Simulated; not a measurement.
# Angle-resolved view of bilayer GeS, part 2 of 3

Wanted: the bands by layer, the work function or ionisation potential, and valence spectra of bilayer GeS.

DFT, PBEsol, plane-wave PAW, default files, scalar-relativistic (the session's first sound run).

So far, gap on the k-mesh (eV): step 2 (the crystal that the slab is cut from) 1.05.

## 4. Layer-resolved bands, DOS and potential

This is the main run. States are solved along the surface zone's path and weighed by where they lie along the normal, since photoemission sees the top layers.

input.yaml

```yaml
crystal:
  lattice:
    - [3.646, 0.0, 0.0]
    - [0.0, 4.299, 0.0]
    - [0.0, 0.0, 22.9215398]
  atoms:
    - { symbol: Ge, position: [0.75, 0.8819858709, 0.6654178794] }
    - { symbol: S, position: [0.25, 0.505774212, 0.6548905724] }
    - { symbol: S, position: [0.75, 0.0029122576, 0.5634821416] }
    - { symbol: Ge, position: [0.25, 0.3769045657, 0.5517523476] }
    - { symbol: Ge, position: [0.75, 0.6230954343, 0.4482476524] }
    - { symbol: S, position: [0.25, 0.9970877424, 0.4365178584] }
    - { symbol: S, position: [0.75, 0.494225788, 0.3451094276] }
    - { symbol: Ge, position: [0.25, 0.1180141291, 0.3345821206] }
kpoints:
  mp_grid: { grid: [8, 6, 1] }
scf:
  occupations: { method: fermi_dirac, width: 0.02 }
  n_extra_bands: 11
hamiltonian:
  xc: pbesol
  pseudopotentials: { kind: paw }
output:
  forces: true
  write_potential: true
  volumetric_format: []
  efg: { contact_densities: true }
  dos:
    projected: true
    de: 0.05
    e_range: [-30, 12]
    method: { smearing: { sigma: 0.12, scheme: gaussian } }
  eigenstates:
    kpoints:
      - [0.5, 0.0, 0.0]
      - [0.45833333, 0.0, 0.0]
      - [0.41666667, 0.0, 0.0]
      - [0.375, 0.0, 0.0]
      - [0.33333333, 0.0, 0.0]
      - [0.29166667, 0.0, 0.0]
      # [... 40 more points ...]
      - [0.5, 0.08333333, 0.0]
      - [0.5, 0.04166667, 0.0]
    e_range: [-8.0, 6.0]
    unfold:
      supercell_matrix: [[1, 0, 0], [0, 1, 0], [0, 0, 1]]
      layers:
        axis: 3
        edges: [0.160074, 0.442382, 0.442482, 0.557517, 0.557617, 0.839925]
```

Command:

```console
$ dft run input.yaml --threads 4 --pin off --max-ram 10240MiB --backend cpu --events-out ev --progress --plain --runs-dir out
```

Numbers of over 12 decimals in the logs are rounded to 6 here.

The program printed:

```text
[...]
Crystal: 8 atoms, lattice volume = 359.276 Å³
Basis set: ecut = 420 eV, 7031 PW (Γ), exchange–correlation on 50×60×320 points (8 copies of the dense FFT grid, shifted against one another)
Bands: 51, of which v1, the nominal top of the filled ones, is band 40 counted from 1 (39 counted from 0)
Symmetry: 4 space group operations
[...]
k-points: 20 of 48
[...]
SCF iter   1: F=—  HF=-20555.670315 eV  |F-HF|=—  |Δ(HF+E_count)|=         —  Δρ=3.35e-3  dr2=7.46e-2  ethr=1.77e-3  ⟨swp⟩=7.5  Hψ=4332  notcnv=0  defer=2
[...]
SCF iter   8: F=-20555.651669 eV  HF=-20555.651668 eV  |F-HF|=9.13e-9  |Δ(HF+E_count)|=   1.30e-7  Δρ=1.60e-6  dr2=8.74e-9  ethr=1.25e-10  ⟨swp⟩=16.4  Hψ=8489  notcnv=0
SCF 1 converged in 8 iterations: F = -20555.651669 eV  dr2 = 8.74e-9
[...]
SCF converged after 8 iterations
Free energy (F): -20555.651669 eV
[...]
Internal energy: -20555.651669 eV  (E = F + TS)
E sigma→0 (E₀):  -20555.651669 eV
Fermi energy:    1.385817 eV
[...]
--- Forces (eV/Å), atoms counted from 1 ---
  atom   1  Ge     0.00000000     0.00747282     0.04021683
  atom   2  S      0.00000000    -0.01157717     0.04674602
  atom   3  S      0.00000000    -0.02228972     0.02542782
  atom   4  Ge     0.00000000     0.03370817     0.00258993
  atom   5  Ge     0.00000000    -0.03370817    -0.00258993
  atom   6  S      0.00000000     0.02228972    -0.02542782
  atom   7  S      0.00000000     0.01157717    -0.04674602
  atom   8  Ge     0.00000000    -0.00747282    -0.04021683
  max |Σ_I F_I| component: 1.39e-17 eV/Å
[...]
atom   1  Ge V_zz =    -8.256933   η = 0.0931   by run symmetry: allowed
            electrostatic potential = -4313.208488 V   contact ρ = 209894.163323 e/Å³
  atom   2  S  V_zz =    -6.115021   η = 0.0506   by run symmetry: allowed
            electrostatic potential = -1626.159424 V   contact ρ = 19703.627567 e/Å³
  atom   3  S  V_zz =    -4.763599   η = 0.0847   by run symmetry: allowed
            electrostatic potential = -1626.008551 V   contact ρ = 19703.607977 e/Å³
  atom   4  Ge V_zz =    -7.926096   η = 0.1992   by run symmetry: allowed
            electrostatic potential = -4313.111406 V   contact ρ = 209892.157007 e/Å³
  atom   5  Ge V_zz =    -7.926096   η = 0.1992   by run symmetry: allowed
            electrostatic potential = -4313.111406 V   contact ρ = 209892.157007 e/Å³
  atom   6  S  V_zz =    -4.763599   η = 0.0847   by run symmetry: allowed
            electrostatic potential = -1626.008551 V   contact ρ = 19703.607977 e/Å³
  atom   7  S  V_zz =    -6.115021   η = 0.0506   by run symmetry: allowed
            electrostatic potential = -1626.159424 V   contact ρ = 19703.627567 e/Å³
  atom   8  Ge V_zz =    -8.256933   η = 0.0931   by run symmetry: allowed
            electrostatic potential = -4313.208488 V   contact ρ = 209894.163323 e/Å³
--- Band table (eV; the first three rows and the last of 20) ---
  k-point 0: bands = [... 36 lower, -0.8979, -0.8493, 0.1289, 0.6802, 2.2462, 3.1847, 3.3641, 3.5570, ... 7 higher]
  k-point 1: bands = [... 36 lower, -0.7514, -0.4218, -0.0393, 0.4759, 2.3926, 3.3288, 3.4700, 3.5631, ... 7 higher]
  k-point 2: bands = [... 36 lower, -0.7545, 0.0260, 0.4175, 0.6315, 2.4303, 2.7601, 2.9900, 3.3635, ... 7 higher]
  k-point 19: bands = [... 36 lower, -1.0229, -1.0229, -0.5231, -0.5231, 3.9854, 3.9854, 4.0411, 4.0411, ... 7 higher]
```

It took 17 s on 4 threads of Arm Neoverse V1, shared host; peak memory 1 GiB; 66 s of CPU time.

Numbers from this step:

```yaml
free_energy: -20555.6517 eV
fermi_energy: 1.386 eV
gap_on_the_k_mesh: 1.412 eV
share_of_occupied_states_in_no_projected_shell: 0.0039 of the occupied states in the window
ionisation_potential_upper_face: 4.967 eV
upper_vacuum_level_less_the_lowest_empty_level_kohn_sham_affinity: 3.595 eV
ionisation_potential_lower_face: 4.967 eV
gap_on_the_path: 1.372 eV
```

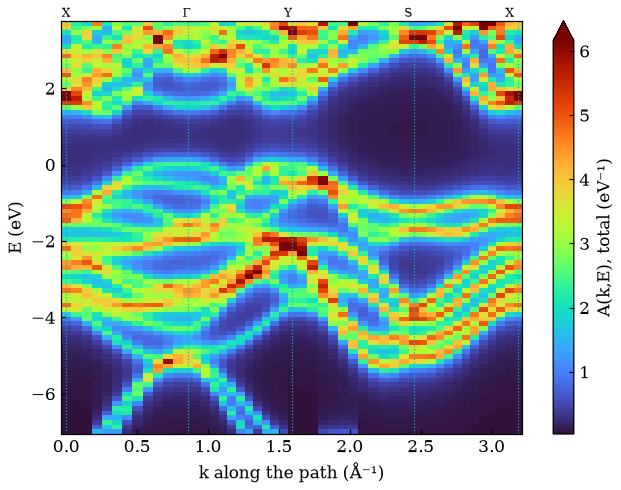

A(k,E), total over k along the path and E. Zero: valence-band maximum.

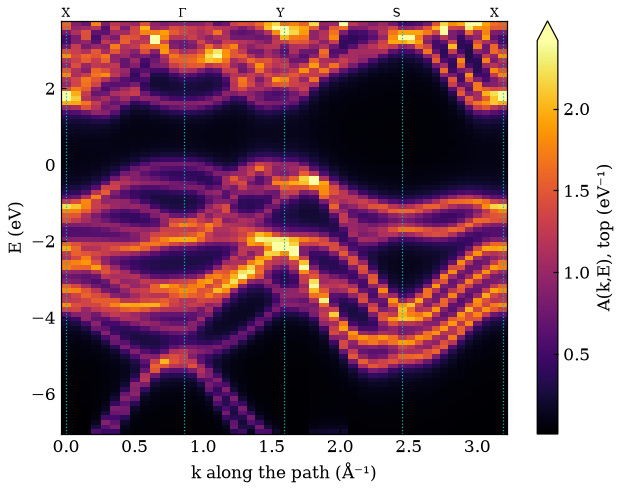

A(k,E), top over k along the path and E. Zero: valence-band maximum.

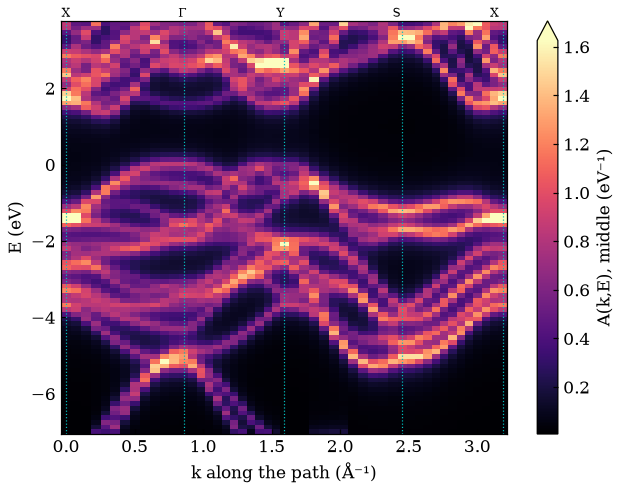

A(k,E), middle over k along the path and E. Zero: valence-band maximum.

Peaks of A(k,E) at the labelled points: for each region the eleven nearest the zero at most, each over 6 % of that point's highest, and the highest may be left out; weight and spread sum the levels within three half widths or 0.3 eV, so near peaks share levels. Peaks of the spectral function, the first 40 of 111 rows:

```
point  weight on  E (eV)  A (1/eV)  weight near the peak  rms spread of levels (eV)
    X      total   -3.69     4.861                     4                       0.22
    X      total   -3.25     5.052                     4                       0.22
    X      total   -2.63     5.066                     2                          0
    X      total   -2.15     5.004                     2                          0
    X      total   -1.41     5.374                     4                      0.155
    X      total   -1.11     5.261                     4                      0.155
    X      total    1.79     6.704                     4                      0.088
    X      total    2.39     5.176                     2                          0
    X      total    2.87     4.938                     2                          0
    X      total    3.65     4.527                     2                          0
    X        top   -3.69     1.836                   1.5                       0.22
    X        top   -3.25     1.886                   1.5                       0.22
    X        top   -2.63     1.928                 0.757                          0
    X        top   -2.15     2.051                 0.838                          0
    X        top   -1.39     1.565                 1.425                      0.148
    X        top   -1.11     2.256                 1.425                      0.148
    X        top    1.81     2.554                 1.521                      0.088
    X        top    2.39     1.842                   0.7                          0
    X        top    2.87     1.869                 0.761                          0
    X        top    3.65     1.782                  0.79                          0
    X     middle   -3.69     1.187                 0.997                       0.22
    X     middle   -3.25     1.276                 0.997                       0.22
    X     middle   -2.63     1.208                 0.484                          0
    X     middle   -2.15     0.899                 0.322                          0
    X     middle   -1.41      2.26                 1.148                      0.101
    X     middle    1.71     1.622                 0.955                      0.088
    X     middle    2.39     1.488                 0.598                          0
    X     middle    2.87     1.195                 0.477                          0
    X     middle    3.65     0.958                 0.418                          0
    Γ      total   -3.73     3.157                     3                      0.187
    Γ      total   -3.33     4.534                     4                      0.237
    Γ      total   -1.95     4.932                     4                      0.203
    Γ      total   -1.55     4.817                     4                      0.203
    Γ      total   -0.55     2.481                     1                          0
    Γ      total    0.01     2.409                     1                          0
    Γ      total    1.57     2.351                     1                          0
    Γ      total    2.69     4.076                     3                      0.152
    Γ      total    3.43     3.481                     2                      0.103
    Γ      total    3.57     3.491                     2                      0.103
    Γ        top   -3.73     1.271                 1.198                      0.191
```

The DOS has structure finer than the step of the table below, so its rows give means over 2.5 eV, whole bins alone (the curve runs from -26.2 to 4.18 eV). Peaks (eV: height): total -24.22: 147; S 3p -3.72: 4.63, -2.62: 4.92, -2.22: 5.01, -1.12: 3.38; Ge 4p -3.72: 2.08, -1.12: 1.66, 2.68: 4.62, 3.68: 5.72; Ge 4s -8.42: 2.42, -7.82: 3.44, -6.62: 0.782, -1.12: 1.21; S 3s -14.02: 1.66, -13.62: 1.92, -12.42: 5.92.

DOS against E, zero at the valence-band maximum; means over each step; values in states/eV/cell:

```
E (eV)  total    S 3p    Ge 4p   Ge 4s     S 3s    Ge 3d
 -17.5      0       0        0       0        0        0
 -15.0  0.563  0.0157   0.0914   0.120    0.335   2.0e-4
 -12.5   2.64  0.0492    0.421   0.212     1.95  0.00416
 -10.0  0.121  0.0370  0.00902  0.0676  0.00729        0
  -7.5   2.77   0.865    0.145    1.50    0.255   8.7e-4
  -5.0   2.67    1.51    0.789   0.246    0.112  0.00146
  -2.5   5.01    3.38     1.20   0.288   0.0806  0.00306
   0.0   2.22    1.21    0.498   0.452   0.0270   5.8e-4
   2.5   4.80   0.983     2.91   0.181    0.269   7.0e-4
```

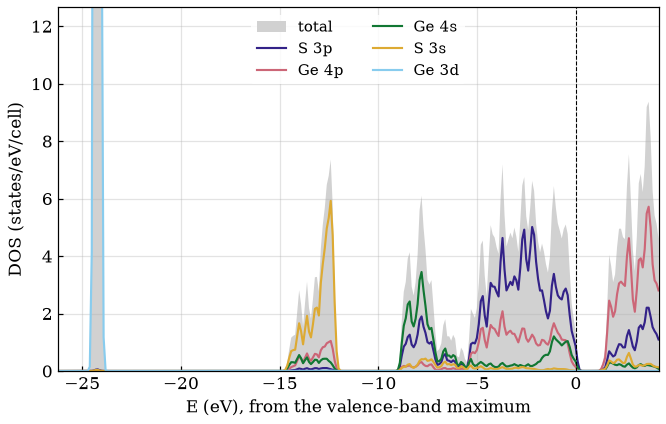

DOS against E. The peaks of deep states run off the scale.

Sums over each group's atoms; a table of it gives point samples, which can step over narrow peaks. DOS of the group against E, zero at the valence-band maximum; 7 of 20 lines; values in states/eV:

```
E (eV)  layer 1: S 3p  other layers: S 3p  layer 2: S 3p  layer 3: S 3p  layer 2: Ge 4p  layer 3: Ge 4p  layer 1: Ge 4p
 -15.0              0                   0              0              0               0               0          2.0e-6
 -12.5         0.0169              0.0169         0.0228         0.0228           0.210           0.210           0.270
 -10.0              0                   0              0              0               0               0               0
  -7.5          0.281               0.281          0.270          0.270          0.0634          0.0634          0.0316
  -5.0          0.253               0.253          0.410          0.410           0.284           0.284           0.132
  -2.5           1.04                1.04           1.07           1.07           0.258           0.258           0.353
   0.0          0.179               0.179          0.176          0.176          0.0357          0.0357          0.0270
   2.5          0.249               0.249          0.248          0.248           0.843           0.843           0.881
```

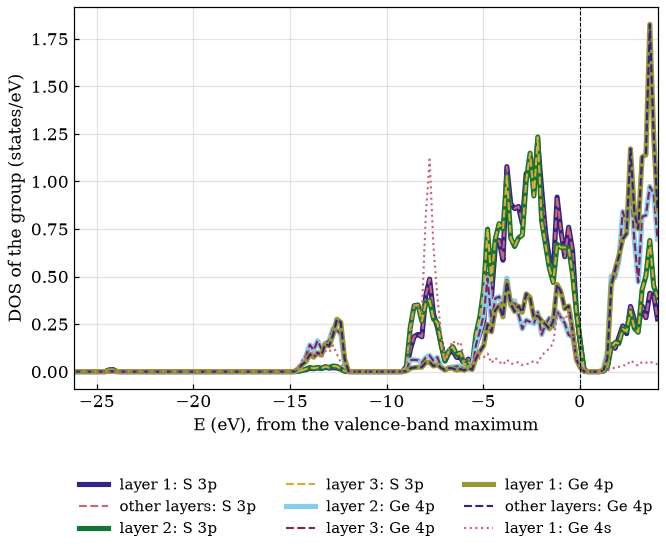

DOS of the group against E.

Simulated valence spectra by photon energy, shown to 13 eV, since a deeper line would dwarf them at some energies; the 100 % can be that line's tail at the edge; this run's widths, added to any smearing of the DOS itself: Gaussian 0.2 eV, Lorentzian 0.05 eV plus 0.05 an eV of depth. The intensity by binding energy, zero at the valence-band maximum; values in % of the maximum within 13 eV:

```
binding energy (eV)  21.2 eV  150 eV  1486.7 eV  2984.3 eV  5950 eV
                  0     19.2    23.4       14.9       13.8     14.9
                  2     87.7    88.5       41.2       29.8     24.4
                  4     75.7    71.7       38.7       28.6     22.9
                  6     9.01    19.2       18.7       19.5     22.1
                  8     24.7    53.6       62.9       72.1     87.9
                 10     1.24    9.57       7.11       6.45     6.70
                 12        -    39.0       45.4       44.6     44.2
```

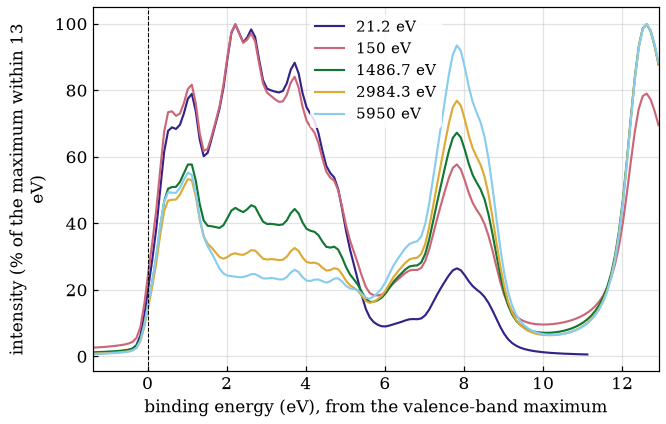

Intensity against binding energy.

Maxima picked by a test of local sharpness, so broad peaks and shoulders can be missing; peaks within 0.45 eV of a curve's cut are left out. Valence peaks, by row:

```
photon energy (eV)  binding energy (eV)  height (% of the maximum within 13 eV)  main shell  its share (%)
              21.2                7.844                                   26.46        S 3p          89.69
              21.2                3.694                                   88.38        S 3p          76.32
              21.2                2.644                                   98.49        S 3p          81.91
              21.2                2.194                                     100        S 3p          84.31
              21.2                1.094                                   79.33        S 3p          74.78
              21.2               0.5943                                   68.98        S 3p          78.28
               150                24.24                                    2645       Ge 3d          99.98
               150                12.59                                   79.16        S 3s           81.3
               150                7.794                                   57.75        S 3p          43.73
               150                3.694                                    84.2        S 3p          85.28
               150                2.644                                    97.2        S 3p          88.08
               150                2.194                                     100        S 3p          89.58
               150                1.094                                   82.16        S 3p          77.18
               150               0.5443                                   74.04        S 3p          77.88
              1487                24.24                                   852.7       Ge 3d          99.95
              1487                12.59                                     100        S 3s          85.03
              1487                7.844                                   67.26       Ge 4s          70.93
              1487                3.744                                   44.31        S 3p          44.72
              1487                2.644                                   45.59        S 3p          52.28
              1487                2.194                                   44.67        S 3p          55.71
              1487                1.094                                   58.27       Ge 4s           40.3
              2984                24.24                                   317.9       Ge 3d          99.86
              2984                12.59                                     100        S 3s          86.11
              2984                7.844                                   76.94       Ge 4s          80.67
              2984                4.744                                   26.59       Ge 4p          33.55
              2984                3.744                                   32.62       Ge 4p          38.44
              2984                2.644                                   32.06        S 3p          35.86
              2984                2.194                                   31.01        S 3p           38.7
              2984                1.044                                   53.66       Ge 4s          57.51
              5950                24.24                                   110.4       Ge 3d          99.61
              5950                12.59                                     100        S 3s          85.67
              5950                7.844                                   93.61       Ge 4s          86.91
              5950                4.794                                   23.57       Ge 4s          45.34
              5950                4.294                                   23.19       Ge 4s          38.61
              5950                3.744                                   26.07       Ge 4p          35.39
              5950                2.694                                    24.8       Ge 4s           32.1
              5950                1.044                                   55.54       Ge 4s          72.87
              5950               0.5443                                   49.52       Ge 4s          75.99
```

The planar mean, electrostatic potential oscillates, so the rows of the table below give means over windows of 2.5 Å about each position, cut where the curve ends. Its maxima inside the range that stand out by 2 % of the span (Å: eV): 9.0: 1.61, 11.5: 2.48, 13.9: 1.61. Its minima: 7.7: -9.81, 10.2: -9.90, 12.8: -9.90, 15.2: -9.81.

From the valence-band maximum. Table of planar mean, electrostatic potential by z; means over each step:

```
z (Å)  planar mean, electrostatic potential (eV)
  0.0                                       4.97
  2.5                                       4.97
  5.0                                       4.88
  7.5                                      -3.32
 10.0                                      -3.87
 12.5                                      -3.72
 15.0                                      -3.72
 17.5                                       4.66
 20.0                                       4.97
 22.5                                       4.97
```

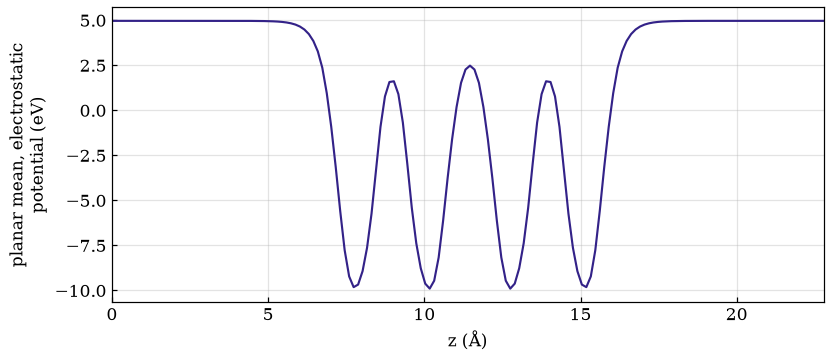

Planar mean, electrostatic potential against z.

The intensity has structure finer than the step of the table below, so its rows give means over 2.5 eV, whole bins alone (the curve runs from -26.2 to 1.38 eV). Peaks (eV: height): Ge K-beta valence -12.92: 29.9, -3.22: 100.0; Ge K-beta valence, E along x -12.82: 33.1, -3.52: 106; Ge K-beta valence, E along y -13.02: 28.4, -2.92: 102; Ge K-beta valence, E along z -13.02: 28.5, -1.32: 111; Ge L3-N1 -7.92: 100.0, -0.92: 49.5.

Shapes are the site's partial DOS without matrix elements, which overweights lines from ligand s bands. Intensity against emission energy less the core level's binding energy, zero at the valence-band maximum; means over each step; 7 of 10 lines; values in % of the unpolarised maximum:

```
emission energy less the core level's binding energy (eV)  Ge K-beta valence  Ge K-beta valence, E along x  Ge K-beta valence, E along y  Ge K-beta valence, E along z  Ge L3-N1  S K-beta  S K-beta, E along x
                                                    -22.5               1.32                          1.32                          1.30                          1.35     0.544     0.251                0.251
                                                    -20.0               2.08                          2.08                          2.05                          2.12     0.879     0.289                0.290
                                                    -17.5               4.28                          4.27                          4.20                          4.38      1.89     0.441                0.440
                                                    -15.0               14.7                          14.7                          14.5                          15.1      9.69      1.15                 1.11
                                                    -12.5               25.9                          28.9                          24.3                          24.6      15.6      2.25                 2.20
                                                    -10.0               14.6                          15.4                          13.9                          14.5      25.3      5.99                 6.38
                                                     -7.5               24.1                          24.1                          24.0                          24.2      78.1      22.2                 24.1
                                                     -5.0               67.7                          72.5                          68.0                          62.8      26.5      46.0                 46.4
                                                     -2.5               95.1                          86.8                          98.5                           100      26.5      90.9                 91.3
                                                      0.0               49.1                          26.9                          51.2                          69.3      28.7      37.3                 28.1
```

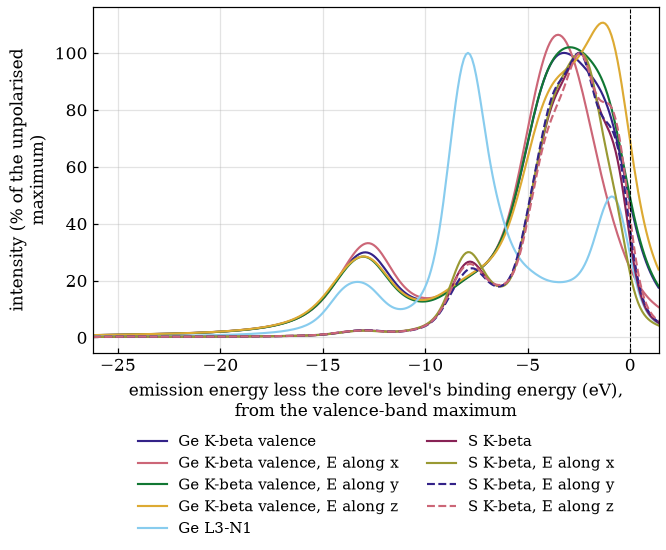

Intensity against emission energy less the core level's binding energy.

(Part 2 of 3 ends here.)

[Logs are printed without paths, hosts, clocks, repeated set-up lines and the standing remarks that a program may print on its own settings, such as how far it seeks lower states.]

[Hosts, paths, dates, database ids (printed as entryN), source tags and the programs' standing remarks are cut or masked in the printed files.]

[Maps of the electrostatic potential energy from the program leave out the sawtooth potential of an applied field or a dipole correction, so their vacuum need not be flat; work functions include it.]
